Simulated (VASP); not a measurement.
# Bands of CsPbBr₃ along high-symmetry lines, by element

CsPbBr₃ (space group I4/mcm, No. 140), with a = 8.198 Å and c = 12.086 Å. Computed with r²SCAN in VASP (3 × 3 × 3 k-points). The size of the dots shows how much of each state lies on each element, as shares of the weight projected on atoms.

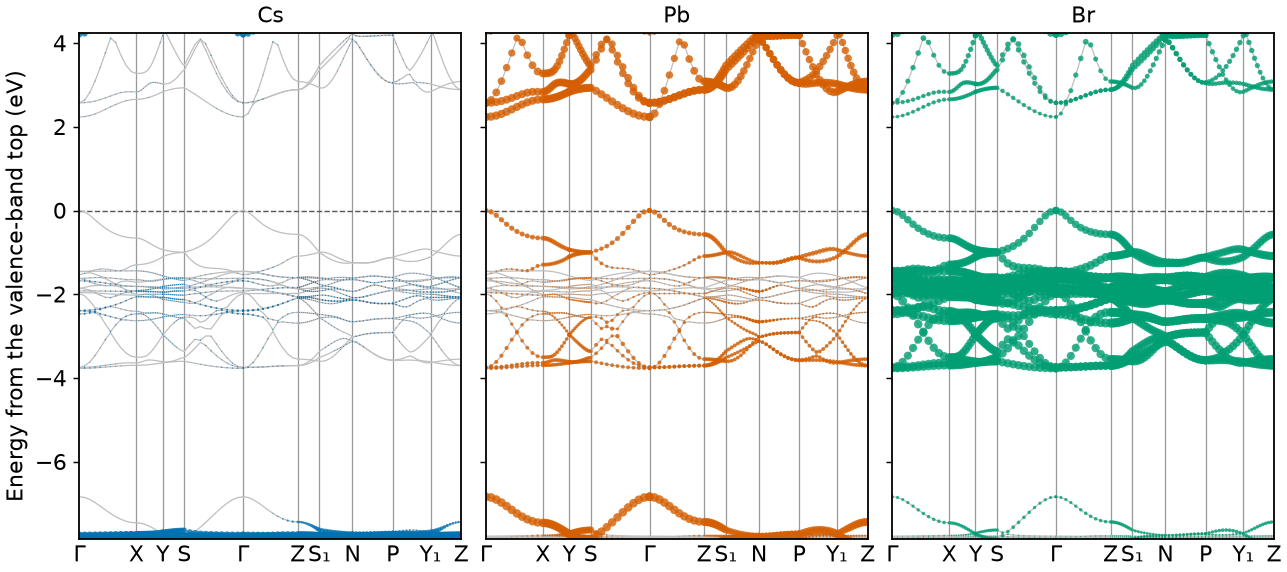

At the valence-band top, at Γ, 67 % of the weight lies on Br and 33 % on Pb. At the conduction-band bottom, at Γ, 83 % of the weight lies on Pb, 16 % on Br and 1 % on Cs. Both band edges lie at Γ on this path. The gap is 2.23 eV and direct on this path, to within 0.01 eV. The run leaves out spin–orbit coupling, which for Pb splits and shifts bands noticeably. The structure is taken as given: this run doesn't tell whether it is the form that the compound takes at room conditions.

The run (VASP, SCF and bands, r2SCAN, CsPbBr3, 10 atoms, k-mesh 3×3×3, cutoff 400 eV) took 7.6 min on 8 MPI ranks of Intel Xeon Platinum 8488C (Sapphire Rapids), shared host.
